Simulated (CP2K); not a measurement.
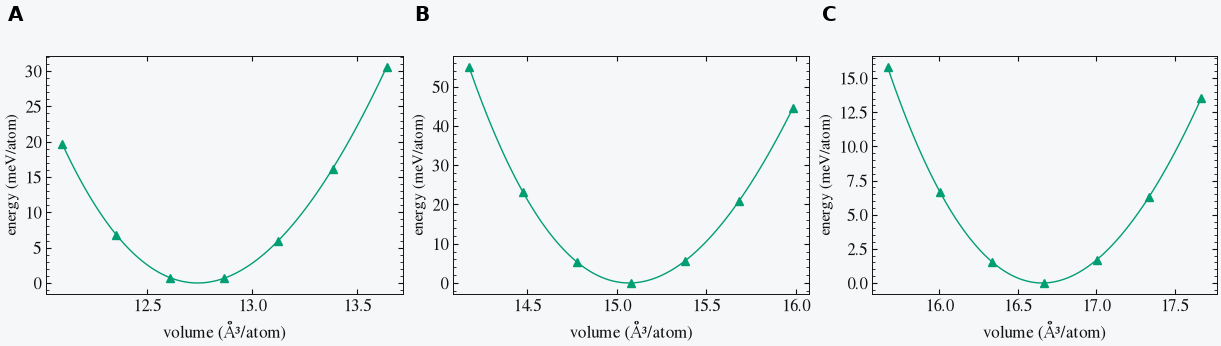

Each panel shows the energy against volume for one of these solids: Al, P6_3/mmc (No. 194); BaTiO₃, Amm2 (No. 38); Pt, Fm-3m (No. 225).

Calculation (CP2K 2026.2): DFT in Gaussian orbitals with a plane-wave density, no spin polarisation; energies at scaled volumes of the given cell, shape and fractions fixed, counted from the fit's minimum, third-order Birch-Murnaghan fit. Level: PBEsol.

### Match the panels to the solids.

A is BaTiO₃ (energy from 0.67 meV/atom to 30.58 meV/atom, V0 12.74 Å³/atom, B0 176 GPa); B is Pt (energy from 0.01 meV/atom to 55.01 meV/atom, V0 15.07 Å³/atom, B0 292 GPa); C is Al (energy from 0.00 meV/atom to 15.82 meV/atom, V0 16.66 Å³/atom, B0 77.9 GPa).

For Al, limits of the calculation: shape and atomic fractions are frozen while scaling, which makes layered, chain and framework solids too stiff.

For BaTiO₃, limits of the calculation: shape and atomic fractions are frozen while scaling, which makes layered, chain and framework solids too stiff.

For Pt, limits of the calculation: spin-orbit coupling left out, heavy elements.

Timing: 3 timed runs behind this (PBEsol equation of state) took 4.5 to 10 min of wall time each, on 1 to 4 threads of various AMD EPYC and Arm Neoverse processors. The hosts were shared, so the times are rough.
